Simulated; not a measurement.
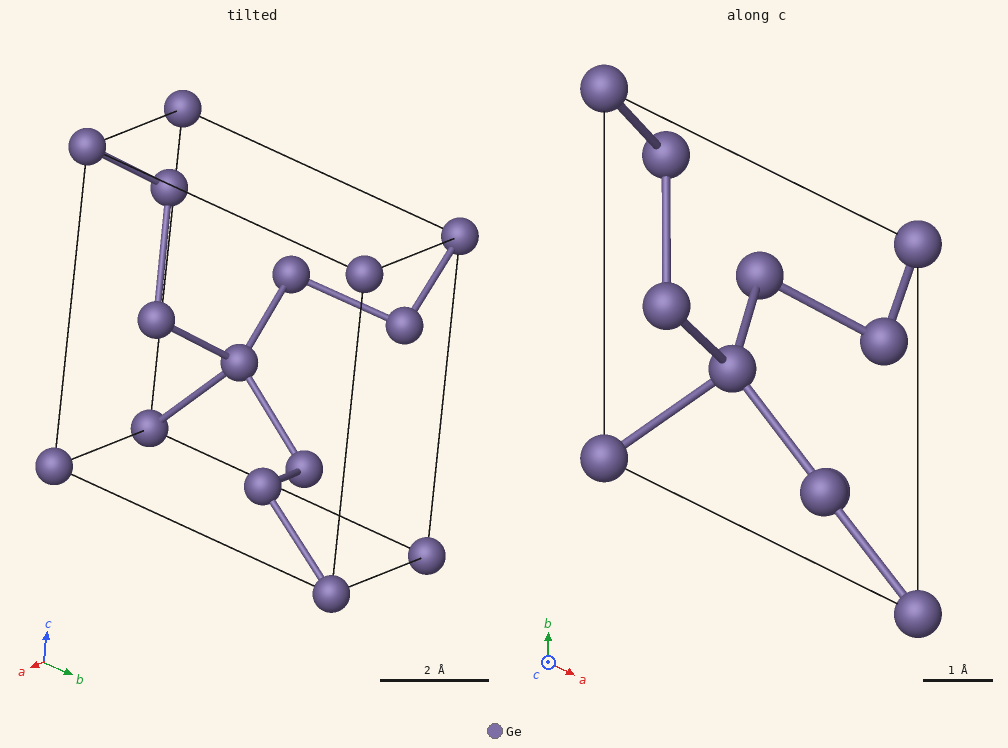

Drawn in the ball-and-stick manner and seen slightly off an axis and along the c axis. The edges of the unit cell are marked.

Ge, a = 5.41 Å, b = 5.71 Å, c = 6.07 Å, α = 107.87°, β = 108.00°, γ = 107.91°.

The numbers come from DFT PBEsol, scalar-relativistic, plane waves, PAW, using E_cut = 420 eV, k-points about 0.17 Å⁻¹ apart, Gaussian smearing of 0.15 eV, no spin polarisation.

Is it conducting or gapped at this level?

A metal: bands cross the Fermi level.

What is the computed pressure?

The computed pressure is 10.8 GPa (compressed: it would expand). The stress isn't hydrostatic: its largest component is 12.4 GPa.

The cell started as a structure listed in the Materials Project. The cell was then strained or its atoms displaced on purpose. An electronic-structure calculation with the program was run on it.

At this level of theory the run's own cell isn't at rest (compressed, at 11 GPa and forces up to 3.2 eV/Å), so its distances can differ from those at equilibrium, the more so the softer the solid.

Run time: a run of the PBEsol single point behind this (8 atoms in its input) needed 2 min of wall time on 2 threads of Arm Neoverse V2, with a peak memory of 1.8 GiB. The host was shared, so the time is rough. The program was a development build.
